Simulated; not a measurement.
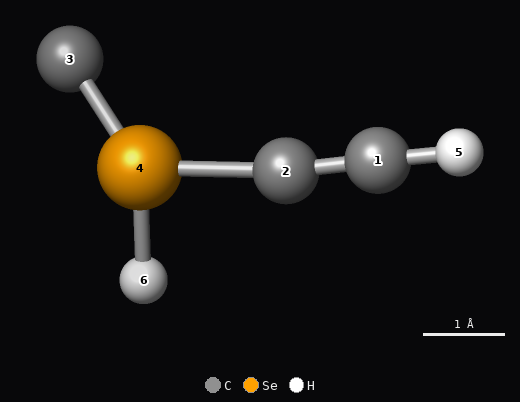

Figure 1. The input geometry (ball-and-stick view, seen at an oblique angle; atoms are numbered from 1 in the order of the input). Bond lengths as drawn: C–C 1.20 Å, C–H 1.07 Å, C–Se 1.75 to 1.89 Å and H–Se 1.51 Å.

Single-point calculation of C$_{3}$H$_{2}$Se

System: C$_{3}$H$_{2}$Se.
Method: RKS PBE-D4/def2-TZVPP.

The geometry comes from this level: PBE0-D4/def2-TZVP.

## The program's output
```
Functional definition: PBE
  name "PBE"
  cite "Perdew, Burke & Ernzerhof, Phys. Rev. Lett. 77, 3865 (1996) doi:10.1103/PhysRevLett.77.3865"
  parent pbe
  parameter kappa = 0.804
  parameter beta = 0.06672455060314922
  exchange = pbe_x(kappa = kappa, mu = beta*pi^2/3)
  correlation = pbe_c(beta = beta)
1045 factors; their error is unknown
mean field evaluation 1: about -68457.2658 eV, gradient 7.7e1 eV
mean field evaluation 2: about -68381.6005 eV, gradient 1.6e2 eV
mean field evaluation 4: about -68467.6463 eV, gradient 3.7e1 eV
mean field evaluation 8: about -68471.6103 eV, gradient 9.8e-1 eV
mean field evaluation 16: about -68471.5771 eV, gradient 2.1e-3 eV
mean field -68471.57709919 eV, -2516.2840466932 hartree, gradient 2.9e-5 eV, S^2 0.000000; 0 other end points of the search recorded, 0 dependent functions left out
reference -68471.57713593 eV, -2516.2840480437 hartree; 27, 27 occupied and 142, 142 virtual orbitals, 1045 factors
Total energy: -68471.70916889 eV, -2516.2889001653 hartree
```

This output came from the following input.

## Input
```yaml
crystal:
  periodic: [false, false, false]
  atoms:
    - {symbol: C, position_ang: [0.455701, 1.428360, -0.881674]}
    - {symbol: C, position_ang: [0.195841, 0.515747, -0.140633]}
    - {symbol: C, position_ang: [-1.562178, -2.175568, 0.415981]}
    - {symbol: Se, position_ang: [-0.431273, -0.929594, 0.907908]}
    - {symbol: H, position_ang: [0.702530, 2.235238, -1.533436]}
    - {symbol: H, position_ang: [0.920922, -1.161458, 1.532578]}
basis:
  gaussian: {orbitals: def2-TZVPP}
hamiltonian: {xc: pbe, dispersion: d4}
```

Launch command:
```bash
dft run in.yaml --threads 2 --pin off --events-out ev --progress --plain --max-ram 4352MiB
```

## Results in brief

- outcome: converged
- total energy: −68471.7092 eV
- mean-field energy: −68471.5771 eV
- dispersion energy: −0.1320 eV
- SCF solution under orbital rotations: stable
- hardware: 2 threads of Arm Neoverse V1, 23 GiB of memory available, shared host
- wall time: 1.9 s (CPU time 3.6 s)
- peak memory: 0.18 GiB
